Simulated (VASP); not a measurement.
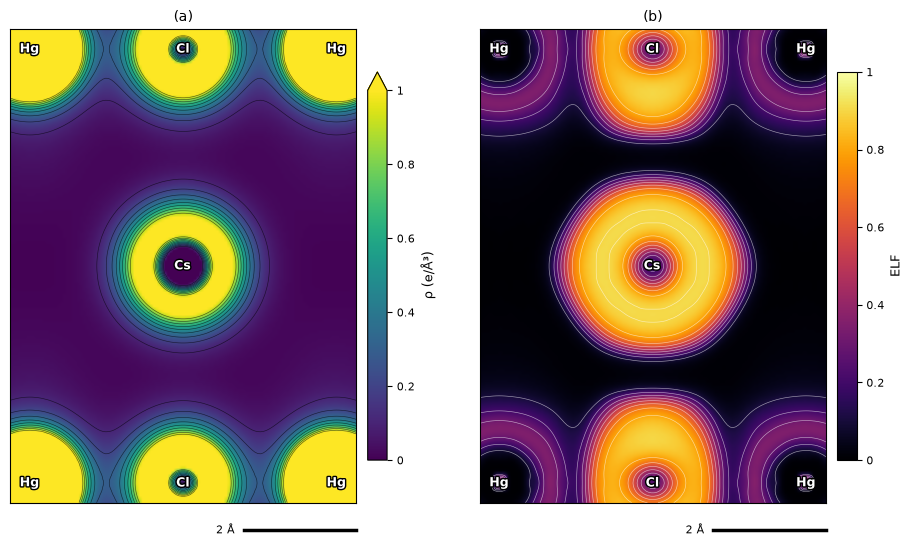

CsHgCl3. (a) valence electron density; (b) ELF on the (101) plane of the conventional cell.

Space group Pm-3m; computed pressure about −2 GPa in this cell.

The calculation used VASP 6.6.1, VASP Kohn-Sham DFT of a periodic cell, PBEsol, VASP PAW PBE potentials, recommended.

**Read the bonding off the picture.**

Atoms in the plane: Cs, Hg and Cl. Hg–Cl (2.72 Å): ρ is about 0.29 e/Å³ halfway; the ELF peaks at about 0.85 in the valence shell of Cl, 0.7 Å from its nucleus, and drops to about 0.20 between the two atoms. Cs–Cl (3.85 Å): ρ at the midpoint is about 0.04 e/Å³; the ELF is about 0 at the midpoint (a largely ionic contact). Between the atoms the lowest density in this plane is 0.006 e/Å³. The features right at Cs lie inside the PAW spheres, where the map follows smoothed inner orbitals and isn't to be read closely.

Run time: the PBEsol single point behind this (5 atoms in its input) took 44 s on one MPI rank of Intel Xeon 6975P-C (Granite Rapids). Launch command: `mpirun -np 1 vasp_std > vasp.out`. The host was shared with other jobs, which can slow a run.
